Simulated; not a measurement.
# The substitutional impurity S_F in NaAsF6 (R-3) at charge −1

Wanted: the geometry of S_F at charge −1 in NaAsF6 (R-3), and the states that it brings. We take a cell of 64 host atoms with 1 F taken out and 1 S put in.

Main program and level: unnamed code; plane-wave PAW DFT, PBEsol; relaxation and single points of a defect supercell at fixed charge in a uniform background.

**1. Starting point**

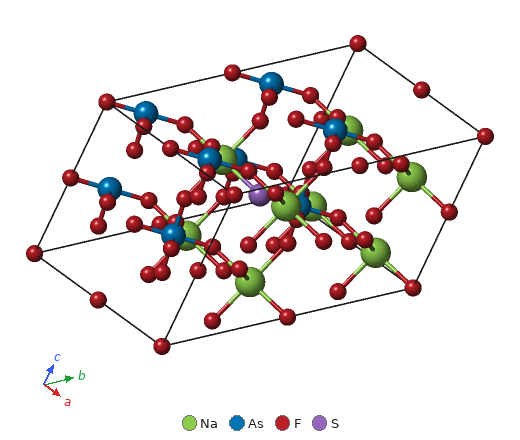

The starting structure, seen slightly off an axis (sodium green, arsenic blue, fluorine red, sulfur purple). Bonds to atoms that aren't drawn are left out. Some periodic images of atoms are drawn too.

The cell holds 64 atoms: 8 Na, 8 As, 47 F and 1 S. Its edges and angles: a = 11.316 Å, b = 11.316 Å, c = 11.316 Å, α = 56.8°, β = 56.8°, γ = 56.8°. It derives from NaAsF6 (space group R-3). Nearest the centre at fractional (0.448, 0.341, 0.605): S12 at 0.00 Å, As58 at 1.75 Å, Na9 at 2.32 Å, F21 at 2.47 Å, F35 at 2.47 Å, F30 at 2.48 Å, F48 at 2.48 Å, F47 at 3.26 Å. The cell carries charge −1.

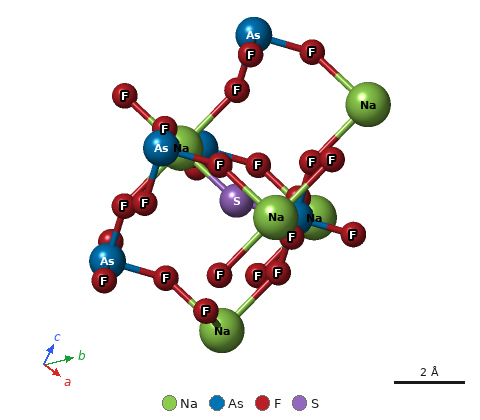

The atoms within 5 Å of the centre.

As a file:

```xyz
64
Lattice="5.3804 3.1064 9.4577 -5.3804 3.1064 9.4577 0.0000 -6.2128 9.4577" Properties=species:S:1:pos:R:3 pbc="T T T"
Na    0.0000    0.0000    7.0933
As    0.0000    0.0000    0.0000
F    -1.8469   -0.3999    8.4471
F     0.5771    1.7994    8.4471
F     1.2698   -1.3995    8.4471
F     1.8469    0.3999    5.7396
F    -0.5771   -1.7994    5.7396
F    -1.2698    1.3995    5.7396
Na    0.0000   -3.1064   11.8222
As    0.0000   -3.1064    4.7289
F    -1.8469   -3.5063   13.1759
S     0.5771   -1.3070   13.1759
F     1.2698   -4.5059   13.1759
F     1.8469   -2.7065   10.4684
F    -0.5771   -4.9058   10.4684
F    -1.2698   -1.7069   10.4684
Na   -2.6902    1.5532   11.8222
As   -2.6902    1.5532    4.7289
F    -4.5371    1.1533   13.1759
F    -2.1131    3.3526   13.1759
F    -1.4205    0.1537   13.1759
F    -0.8433    1.9531   10.4684
F    -3.2674   -0.2462   10.4684
F    -3.9600    2.9527   10.4684
Na   -2.6902   -1.5532   16.5510
As   -2.6902   -1.5532    9.4577
F    -4.5371   -1.9531   17.9048
F    -2.1131    0.2462   17.9048
F    -1.4205   -2.9527   17.9048
F    -0.8433   -1.1533   15.1973
F    -3.2674   -3.3526   15.1973
F    -3.9600   -0.1537   15.1973
Na    2.6902    1.5532   11.8222
As    2.6902    1.5532    4.7289
F     0.8433    1.1533   13.1759
F     3.2674    3.3526   13.1759
F     3.9600    0.1537   13.1759
F     4.5371    1.9531   10.4684
F     2.1131   -0.2462   10.4684
F     1.4205    2.9527   10.4684
Na    2.6902   -1.5532   16.5510
As    2.6902   -1.5532    9.4577
F     0.8433   -1.9531   17.9048
F     3.2674    0.2462   17.9048
F     3.9600   -2.9527   17.9048
F     4.5371   -1.1533   15.1973
F     2.1131   -3.3526   15.1973
F     1.4205   -0.1537   15.1973
Na    0.0000    3.1064   16.5510
As    0.0000    3.1064    9.4577
F    -1.8469    2.7065   17.9048
F     0.5771    4.9058   17.9048
F     1.2698    1.7069   17.9048
F     1.8469    3.5063   15.1973
F    -0.5771    1.3070   15.1973
F    -1.2698    4.5059   15.1973
Na    0.0000    0.0000   21.2799
As    0.0000    0.0000   14.1866
F    -1.8469   -0.3999   22.6337
F     0.5771    1.7994   22.6337
F     1.2698   -1.3995   22.6337
F     1.8469    0.3999   19.9262
F    -0.5771   -1.7994   19.9262
F    -1.2698    1.3995   19.9262
```

Screening for the image-charge correction: ε∞ = 1.84, ε0 = (3.75, 3.75, 3.97), from a response run on this crystal (DFPT, PBEsol) at that run's own cell.

The cell's shortest repeat is 10.8 Å.

**2. Relaxing the atoms, PBEsol**

Each atom starts 0.05 Å or so off its site in a random direction. Forces are taken at one point at (¼, ¼, ¼). The cell holds 1 electron more than the neutral one, with a uniform background that keeps it neutral on the whole.

qm1.relax/input.yaml reads:

```yaml
crystal:
  lattice:
    - [2.69022028, 1.5531994, 4.72887129]
    - [-2.69022028, 1.5531994, 4.72887129]
    - [0.0, -3.10639881, 4.72887129]
  atoms:
    - { symbol: Na, position: [0.5, 0.5, 0.5] }
    - { symbol: As, position: [0.0, 0.0, 0.0] }
    - { symbol: F, position: [0.20925156, 0.895778, 0.68124526] }
    - { symbol: F, position: [0.895778, 0.68124526, 0.20925156] }
    - { symbol: F, position: [0.68124526, 0.20925156, 0.895778] }
    - { symbol: F, position: [0.79074844, 0.104222, 0.31875474] }
    - { symbol: F, position: [0.104222, 0.31875474, 0.79074844] }
    - { symbol: F, position: [0.31875474, 0.79074844, 0.104222] }
  supercell: [2, 2, 2]
  defects: [{ substitution: { at: 11, symbol: S } }]
total_charge: -1
basis:
  ecutwfc: 420
  xc_grid: 2
hamiltonian:
  xc: pbesol
kpoints:
  mp_grid: { grid: [1, 1, 1], shift: [0.25, 0.25, 0.25] }
scf:
  occupations: { method: fixed }
  max_iter: 100
output:
  forces: true
  charged_corrections: { epsilon: 1.84, static_epsilon: [3.75, 3.75, 3.97] }
relax:
  f_tol: 0.02
  max_steps: 80
  random_displacement: { amplitude: 0.05, seed: 3909 }
checkpoint:
  write: "../qm1.relax.run"
  compress: false
  write_wavefunctions: true
  write_every: 100000
```

Launch:

```bash
> dft run input.yaml --threads 4 --pin off --max-ram 7536MiB --backend cpu --events-out ev --progress --plain --runs-dir out
```

Numbers of over 12 decimals in the logs are rounded to 6 here.

Output:

```text
[... repeated set-up lines and file paths are left out, and long positions are rounded to six places ...]
Engine: dft, aarch64-unknown-linux-gnu
Pseudopotentials: kind: paw
Pseudopotential: Na, paw, valence charge 9, recommended cutoff 420 eV (normal), Na.paw
Pseudopotential: As, paw, valence charge 15, recommended cutoff 420 eV (normal), As.paw
Pseudopotential: F, paw, valence charge 7, recommended cutoff 420 eV (normal), F.paw
Pseudopotential: S, paw, valence charge 6, recommended cutoff 420 eV (normal), S.paw
Functional definition: PBEsol
  exchange = pbesol_x
  correlation = pbesol_c
Crystal: 64 atoms, lattice volume = 948.449 Å³
Basis set: ecut = 420 eV, 18487 PW (Γ), exchange–correlation on 160×160×160 points (8 copies of the dense FFT grid, shifted against one another)
Bands: 328, of which v1, the nominal top of the filled ones, is band 264 counted from 1 (263 counted from 0)
Symmetry: 1 space group operations
k-points: 1
Non-local potential: Na, projectors of the file, l = 0: 3, l = 1: 2, l = 2: 1
Non-local potential: As, projectors of the file, l = 0: 2, l = 1: 2, l = 2: 3, l = 3: 1
Non-local potential: F, projectors of the file, l = 0: 2, l = 1: 2, l = 2: 1
Non-local potential: S, projectors of the file, l = 0: 2, l = 1: 2, l = 2: 2
PAW form: soft (Blöchl's): semilocal exchange-correlation on the pseudo side does not see the compensation charge
PAW frozen core: Na, regenerated for the run's functional, and the local potential with it (the file was generated under x = pbe(κ = 0.804, μ = 0.219515), c = pbe(β = 0.066725))
PAW frozen core: As, regenerated for the run's functional, and the local potential with it (the file was generated under x = pbe(κ = 0.804, μ = 0.219515), c = pbe(β = 0.066725))
PAW frozen core: F, regenerated for the run's functional, and the local potential with it (the file was generated under x = pbe(κ = 0.804, μ = 0.219515), c = pbe(β = 0.066725))
PAW frozen core: S, regenerated for the run's functional, and the local potential with it (the file was generated under x = pbe(κ = 0.804, μ = 0.219515), c = pbe(β = 0.066725))
PAW one-centre angular grid: Na, 110 points (default); XC on 64 Gauss nodes
PAW one-centre angular grid: As, 590 points (default); XC on 64 Gauss nodes
PAW one-centre angular grid: F, 110 points (default); XC on 64 Gauss nodes
PAW one-centre angular grid: S, 110 points (default); XC on 64 Gauss nodes
Initial density: superposition of atomic densities (neutral atoms scaled as one to the charged cell's electrons: chi_scale 0, normalization atom), corrected by the library's trained network
Initial wavefunctions: pseudopotential atomic-orbital guess
Functional: x = pbesol(κ = 0.804, μ = 0.123457), c = pbesol(β = 0.046)
SCF iter   1: F=—  HF=-88828.528511 eV  |F-HF|=—  |Δ(HF+E_count)|=         —  Δρ=1.85e-2  dr2=4.66e0  ethr=1.77e-3  ⟨swp⟩=4.0  Hψ=1101  notcnv=0  defer=59
preconditioner: auto → Resta (q_TF=auto, 2.475 Å⁻¹)  ε∞=2.6  [insulator: Δε(μ)=3.349 eV  Ē_g=19.546 eV  n_scr=258 (ndim 8)  ℏωp=25.1 eV  f_vac=0.321  ε∞_Penn≈2.6]
SCF iter   2: F=—  HF=-88826.956449 eV  |F-HF|=—  |Δ(HF+E_count)|=    1.57e0  Δρ=4.72e-3  dr2=8.34e-1  ethr=8.83e-4  ⟨swp⟩=2.0  Hψ=504  notcnv=0  defer=57
SCF iter   3: F=—  HF=-88826.650792 eV  |F-HF|=—  |Δ(HF+E_count)|=   3.06e-1  Δρ=2.75e-3  dr2=1.55e-1  ethr=1.58e-4  ⟨swp⟩=2.0  Hψ=492  notcnv=0  defer=61
SCF iter   4: F=—  HF=-88826.599551 eV  |F-HF|=—  |Δ(HF+E_count)|=   5.12e-2  Δρ=1.45e-3  dr2=2.37e-2  ethr=2.94e-5  ⟨swp⟩=2.0  Hψ=502  notcnv=0  defer=62
SCF iter   5: F=—  HF=-88826.598783 eV  |F-HF|=—  |Δ(HF+E_count)|=   7.68e-4  Δρ=7.06e-4  dr2=1.22e-2  ethr=4.49e-6  ⟨swp⟩=3.0  Hψ=664  notcnv=0  defer=62
SCF iter   6: F=—  HF=-88826.595580 eV  |F-HF|=—  |Δ(HF+E_count)|=   3.20e-3  Δρ=2.11e-4  dr2=4.86e-4  ethr=2.32e-6  ⟨swp⟩=2.0  Hψ=529  notcnv=0  defer=62
SCF iter   7: F=—  HF=-88826.595962 eV  |F-HF|=—  |Δ(HF+E_count)|=   3.83e-4  Δρ=1.70e-4  dr2=1.81e-4  ethr=9.20e-8  ⟨swp⟩=2.0  Hψ=608  notcnv=0  defer=57
SCF iter   8: F=-88826.595952 eV  HF=-88826.595943 eV  |F-HF|=8.42e-6  |Δ(HF+E_count)|=   1.91e-5  Δρ=2.98e-5  dr2=8.82e-6  ethr=1.89e-9  ⟨swp⟩=3.0  Hψ=1205  notcnv=0
SCF 1 converged in 8 iterations: F = -88826.595952 eV  dr2 = 8.82e-6
  greatest PAW one-centre occupation: 1.000 electrons in one spin orbital (limit 2), on the As atom at site 57 (counted from 0), in its partial waves of l = 2
relax step   1: F+E_penalty+E_count = -88826.59595155 eV  Δ(F+E_penalty+E_count) = +0.000e0 eV  max|allowed force component| = 1.200e1 eV/Å  Δτ_max = 0.0000 Å  (8 SCF iters, dr2 threshold 1.00e-5 eV, accepted)
[... the SCF cycles and remarks between the steps are left out from here to the last step ...]
relax step   2: F+E_penalty+E_count = -88829.82189285 eV  Δ(F+E_penalty+E_count) = -3.226e0 eV  max|allowed force component| = 2.370e0 eV/Å  Δτ_max = 0.1949 Å  (6 SCF iters, dr2 threshold 1.00e-4 eV, accepted)
relax step   3: F+E_penalty+E_count = -88831.31669757 eV  Δ(F+E_penalty+E_count) = -1.495e0 eV  max|allowed force component| = 8.755e-1 eV/Å  Δτ_max = 0.1936 Å  (6 SCF iters, dr2 threshold 1.00e-4 eV, accepted)
relax step   4: F+E_penalty+E_count = -88831.68058479 eV  Δ(F+E_penalty+E_count) = -3.639e-1 eV  max|allowed force component| = 5.224e-1 eV/Å  Δτ_max = 0.2000 Å  (7 SCF iters, dr2 threshold 4.79e-5 eV, accepted)
relax step   5: F+E_penalty+E_count = -88831.89932171 eV  Δ(F+E_penalty+E_count) = -2.187e-1 eV  max|allowed force component| = 2.809e-1 eV/Å  Δτ_max = 0.1947 Å  (7 SCF iters, dr2 threshold 3.72e-5 eV, accepted)
relax step   6: F+E_penalty+E_count = -88832.00600276 eV  Δ(F+E_penalty+E_count) = -1.067e-1 eV  max|allowed force component| = 3.276e-1 eV/Å  Δτ_max = 0.1950 Å  (7 SCF iters, dr2 threshold 2.28e-5 eV, accepted)
relax step   7: F+E_penalty+E_count = -88832.06460603 eV  Δ(F+E_penalty+E_count) = -5.860e-2 eV  max|allowed force component| = 2.985e-1 eV/Å  Δτ_max = 0.1588 Å  (7 SCF iters, dr2 threshold 3.10e-5 eV, accepted)
relax step   8: F+E_penalty+E_count = -88832.12464007 eV  Δ(F+E_penalty+E_count) = -6.003e-2 eV  max|allowed force component| = 1.228e-1 eV/Å  Δτ_max = 0.1909 Å  (6 SCF iters, dr2 threshold 7.40e-5 eV, accepted)
relax step   9: F+E_penalty+E_count = -88832.13771187 eV  Δ(F+E_penalty+E_count) = -1.307e-2 eV  max|allowed force component| = 1.212e-1 eV/Å  Δτ_max = 0.0739 Å  (7 SCF iters, dr2 threshold 2.56e-6 eV, accepted)
relax step  10: F+E_penalty+E_count = -88832.14305783 eV  Δ(F+E_penalty+E_count) = -5.346e-3 eV  max|allowed force component| = 1.713e-2 eV/Å  Δτ_max = 0.0333 Å  (6 SCF iters, dr2 threshold 2.49e-6 eV, accepted)
iter 1 solved again at ethr=2.78e-10 eV; its pass at ethr=3.10e-3 eV (dr2=1.47e-6 eV) is discarded
SCF iter   1: F=—  HF=-88832.143043 eV  |F-HF|=—  |Δ(HF+E_count)|=         —  Δρ=1.44e-5  dr2=1.47e-6  ethr=2.78e-10  ⟨swp⟩=1.0  Hψ=804  notcnv=0  defer=56
SCF iter   2: F=—  HF=-88832.143058 eV  |F-HF|=—  |Δ(HF+E_count)|=   1.48e-5  Δρ=6.35e-6  dr2=3.83e-7  ethr=2.78e-10  ⟨swp⟩=2.0  Hψ=530  notcnv=0  defer=56
SCF iter   3: F=—  HF=-88832.143058 eV  |F-HF|=—  |Δ(HF+E_count)|=   1.42e-7  Δρ=3.40e-6  dr2=1.50e-7  ethr=1.89e-11  ⟨swp⟩=4.0  Hψ=880  notcnv=0
SCF iter   4: F=-88832.143058 eV  HF=-88832.143058 eV  |F-HF|=5.53e-9  |Δ(HF+E_count)|=   1.28e-7  Δρ=1.19e-6  dr2=8.90e-9  ethr=1.89e-11  ⟨swp⟩=4.0  Hψ=859  notcnv=0
SCF 11 converged in 4 iterations: F = -88832.143058 eV  dr2 = 8.90e-9
relax step  11: F+E_penalty+E_count = -88832.14305848 eV  Δ(F+E_penalty+E_count) = -6.565e-7 eV  max|allowed force component| = 1.725e-2 eV/Å  Δτ_max = 0.0000 Å  (4 SCF iters, accepted)
NSCF: frozen V_eff on 1 k-points
the band table was solved once a step of the walk had ended and its energy, with any forces and stress, was formed, with the checks that follow a solve (1337 applications of the Hamiltonian). They found nothing against the state; [...]
SCF converged after 4 iterations
Free energy (F): -88832.143058 eV
Harris-Foulkes:  -88832.143058 eV  (|F-HF|=5.53e-9)
Internal energy: -88832.143058 eV  (E = F + TS)
E sigma→0 (E₀):  -88832.143058 eV
Fermi energy:    2.533473 eV
--- Per-component energies (eV) ---
  E_band       = -7411.963846
  E_kinetic    = 11596.956571
  E_local      = -67304.068940  (includes V_loc(G=0)·N_el)
  E_nonlocal   = -850.653200
  E_hartree    = 28347.232810
  E_xc         = -4704.659446
  E_vxc        = -5856.968796  (∫ρ·V_xc dr)
  E_paw        = -26138.385406  (= ΣΔE_a)
  E_vpaw       = -1691.792121  (= ΣTr[D̂ρ^β])
  E_aug_tail   = 0.095776  (compensation charges beyond the density's cutoff)
  E_ewald      = -29788.886956
  E_core_change = 10.225733  (= ΣΔE_core)
  E_smearing   = -0.000000  (= −TS)
  E_closure    = -0.000000  (closes the sum)
  E_deformation_potential = -9.520006  (in the stress; not in F)
  Σ components = -88832.143058   (vs F -88832.143058, Δ=0.00e0)
--- Forces (eV/Å), atoms counted from 1 ---
  atom   1  Na     0.00032906     0.00352004     0.00427242
  atom   2  As    -0.00700778     0.00305937     0.00060876
  [... 6 atoms left out ...]
  atom   9  Na    -0.01123044    -0.00408365    -0.00799336
  [... 1 atom left out ...]
  atom  11  F      0.00426135     0.00370325    -0.00350269
  atom  12  S     -0.00917839     0.01051596     0.00686152
  atom  13  F     -0.00355258    -0.00000650     0.00052555
  [... 7 atoms left out ...]
  atom  21  F      0.00783412    -0.00533467     0.00150505
  [... 8 atoms left out ...]
  atom  30  F      0.00399360     0.00423978    -0.00605833
  [... 4 atoms left out ...]
  atom  35  F      0.00117097    -0.00578267    -0.00363725
  [... 11 atoms left out ...]
  atom  47  F     -0.00274020     0.00427408     0.00245263
  atom  48  F     -0.00509420     0.00678608     0.00970954
  [... 9 atoms left out ...]
  atom  58  As     0.01642273    -0.01724956     0.00211987
  [... 6 atoms left out ...]
  max |Σ_I F_I| component: 3.42e-5 eV/Å
--- Charged-cell corrections in eV (Makov–Payne, q = -1.000 e, ε = [3.750, 3.750, 3.970]) ---
  F (periodic)     = -88832.143058  (uncorrected; the corrections below are reported, never added to it)
  E_corr1          = +0.553618  (monopole, q²α_M/2ε̄L, of the cell on which ε is isotropic)
  F Makov-Payne    = -88831.589441  (F + E_corr1; no measured alignment; for a localised charge, not one spread in a band: unchecked)
  no potential alignment in this run, which stands beside a crystal: run the host's input off dft write-host-input, and read the two finished runs by dft place-levels (neither reads a slab, a wire or a sheet, whose cell leaves a vacuum)
--- Band table (eV) ---
  k-point 0: bands = ["-47.7149", "-47.6533", "-47.3927", "-47.3241", [... 320 left out ...] "13.5957", "13.6861", "13.7735", "13.8074"]
--- Relaxed structure (11 steps of the walk, 11 accepted, 0 SCFs on fresh bases) ---
  F+E_penalty+E_count = -88832.14305848 eV   max|allowed force component| = 1.725e-2 eV/Å
  atoms:
    - { symbol: Na, position: [0.253917, 0.243042, 0.251079] }
    - { symbol: As, position: [-0.008438, 0.000103, 0.006594] }
    [... 6 atoms left out ...]
    - { symbol: Na, position: [0.257716, 0.250397, 0.747823] }
    [... 1 atom left out ...]
    - { symbol: F, position: [0.098787, 0.441284, 0.846233] }
    - { symbol: S, position: [0.535648, 0.287535, 0.587049] }
    - { symbol: F, position: [0.349131, 0.108502, 0.947181] }
    [... 7 atoms left out ...]
    - { symbol: F, position: [0.320017, 0.591958, 0.464919] }
    [... 8 atoms left out ...]
    - { symbol: F, position: [0.397214, 0.561197, 0.657541] }
    [... 4 atoms left out ...]
    - { symbol: F, position: [0.596944, 0.524881, 0.290081] }
    [... 11 atoms left out ...]
    - { symbol: F, position: [0.562850, 0.145688, 0.917670] }
    - { symbol: F, position: [0.673932, 0.497223, 0.482520] }
    [... 9 atoms left out ...]
    - { symbol: As, position: [0.497279, 0.524012, 0.483007] }
    [... 6 atoms left out ...]
```

It took 2.4 min on 4 threads of Arm Neoverse V1, shared host; peak memory 2.1 GiB.

Step by step:

| step | energy less that of the first step (eV) | largest force component (eV/Å) |
| --- | --- | --- |
| 1 | 0.0000 | 11.9958 |
| 2 | -3.2259 | 2.3704 |
| 3 | -4.7207 | 0.8755 |
| 4 | -5.0846 | 0.5224 |
| 5 | -5.3034 | 0.2809 |
| 6 | -5.4101 | 0.3276 |
| 7 | -5.4687 | 0.2985 |
| 8 | -5.5287 | 0.1228 |
| 9 | -5.5418 | 0.1212 |
| 10 | -5.5471 | 0.0171 |
| 11 | -5.5471 | 0.0172 |

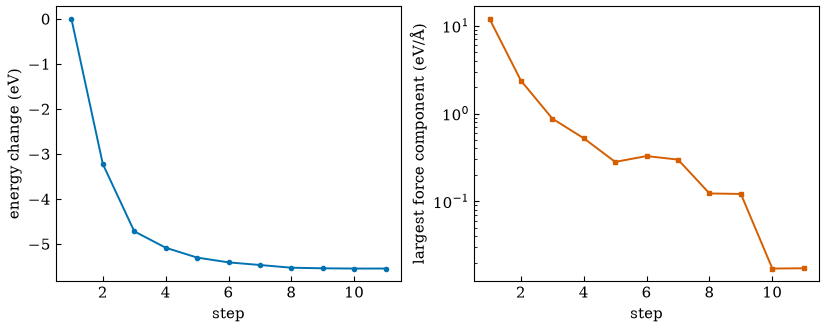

Energy and largest force along the relaxation.

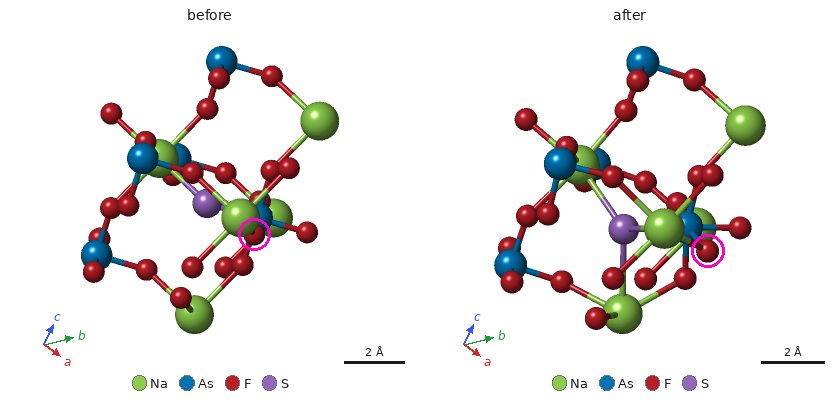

Before and after: the atoms that start within 5 Å of the centre. F48, which moves most, is ringed if it is among them.

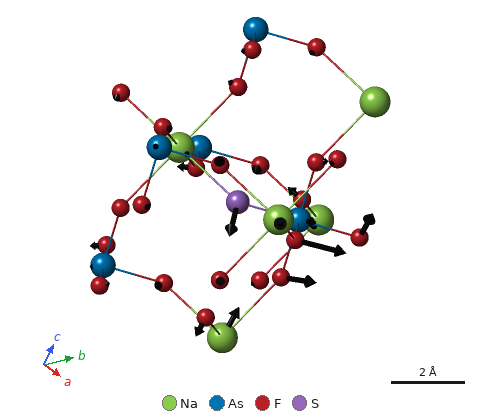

Displacements in the relaxation from the typed sites near the centre, exaggerated, the mean shift taken out; the longest in the cell stands for 1.02 Å.

The atoms that moved most (Å, from the sites as typed, ahead of the random displacement, the mean shift of all atoms taken out):

| atom | dx | dy | dz | length |
| --- | --- | --- | --- | --- |
| F48 | -0.474 | 0.790 | 0.447 | 1.024 |
| S12 | 0.754 | 0.213 | 0.166 | 0.801 |
| F55 | -0.709 | -0.034 | -0.144 | 0.725 |
| F35 | -0.460 | 0.526 | 0.182 | 0.722 |
| Na41 | -0.383 | 0.297 | -0.461 | 0.669 |
| Na33 | -0.381 | -0.208 | 0.232 | 0.492 |
| Na49 | 0.008 | -0.367 | -0.209 | 0.422 |
| F37 | 0.216 | 0.151 | -0.178 | 0.318 |

The largest force component ends at 0.0172 eV/Å, within the tolerance of 0.02 eV/Å. The energy fell by 5.55 eV, counted from the randomly displaced start.

Neighbours of S12 at the end:

| atom | distance (Å) |
| --- | --- |
| As58 | 2.138 |
| Na9 | 2.778 |
| F48 | 2.906 |
| Na41 | 2.921 |
| Na33 | 2.927 |
| F35 | 2.930 |
| F30 | 2.950 |
| F21 | 3.000 |

[end of part 1 of 2]

[Logs are printed without paths, hosts, clocks, repeated set-up lines and the standing remarks that a program may print on its own settings, such as how far it seeks lower states.]

[Hosts, paths, dates, database ids (printed as entryN), source tags and the programs' standing remarks are cut or masked in the printed files.]

[A defect's name tells the site on which it was built; relaxed atoms can leave that site.]

[For some hosts the program warned that the k-mesh of the response run may be too coarse for force constants and the static dielectric constant; such warnings are not shown here.]
